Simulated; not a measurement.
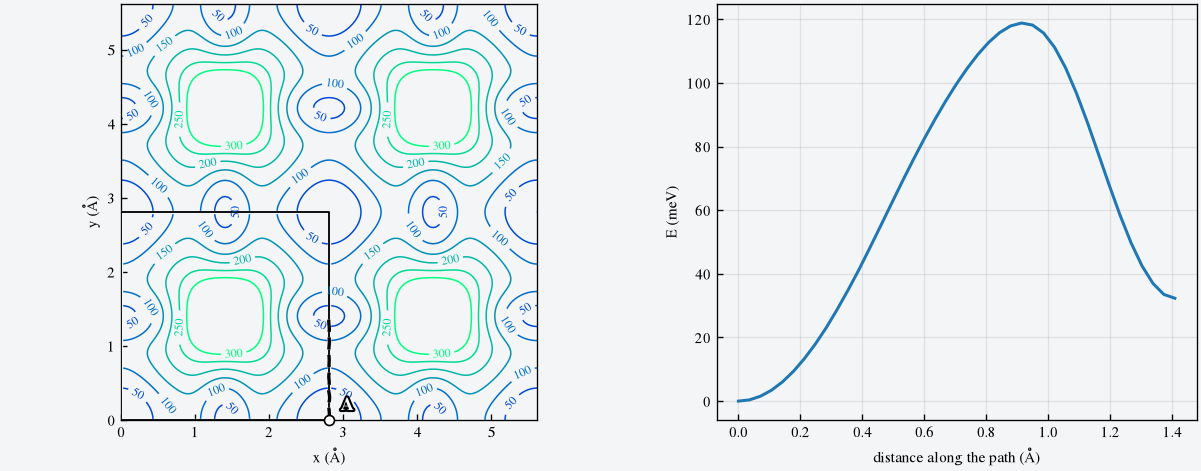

F on a Pt(100) slab cut from the Fm-3m phase, its upper half relaxed before the scan (3 atoms of substrate and one adsorbate in a 1 × 1 cell). F is moved over the surface cell; relaxed at each place: the height of the adsorbate's atoms; substrate rigid; the origin of the map has the adsorbate above Pt3. Places are given modulo a cell vector. The map is drawn in real space over the plane of the surface. Grid: 6 × 6 points; 10 points were computed and 26 follow by symmetry. Energies are in meV, from the lowest grid point. With one adsorbate in each 1 × 1 cell, its nearest image is 2.8 Å away, so neighbouring adsorbates interact. The calculation used an electronic-structure code, DFT PBE, scalar-relativistic, plane waves, PAW. Settings: cutoff 420 eV, k-mesh 9×9×1, gaussian smearing 0.1 eV, no spin polarisation.

In the figure: contour lines labelled in meV (none above 300), a line along the lowest path, the outline of one cell of the 2 × 2 shown, the energy along the path at the right, the start A. Between grid points the surface is interpolated.

> Describe the path and its barrier.

The easiest path leads from the well at the top site over a surface Pt atom, (0/6, 0/6) of the cell vectors to the well at a bridge site between two Pt atoms, (0/6, 3/6) of the cell vectors, about 32 meV higher. Its highest point lies about 119 meV above the bottom of the first well on the interpolated surface, at (0/6, 2/6) of the cell vectors [nearest 1 Pt at 1.96 Å]. Seen from the upper well the barrier is about 86 meV. This is the barrier on the constrained surface; relaxing the other coordinates would change it.

PAW datasets: the set soft_1.

Timing: the run behind this (4 atoms in its input) took 6.5 min on one thread of Intel Xeon Platinum 8375C (Ice Lake). Command: `dft run input.yaml --threads 1 --pin off --max-ram 3072MiB --backend cpu --events-out ev --progress --plain --runs-dir out`. The host was shared with other jobs. The program was a development build.
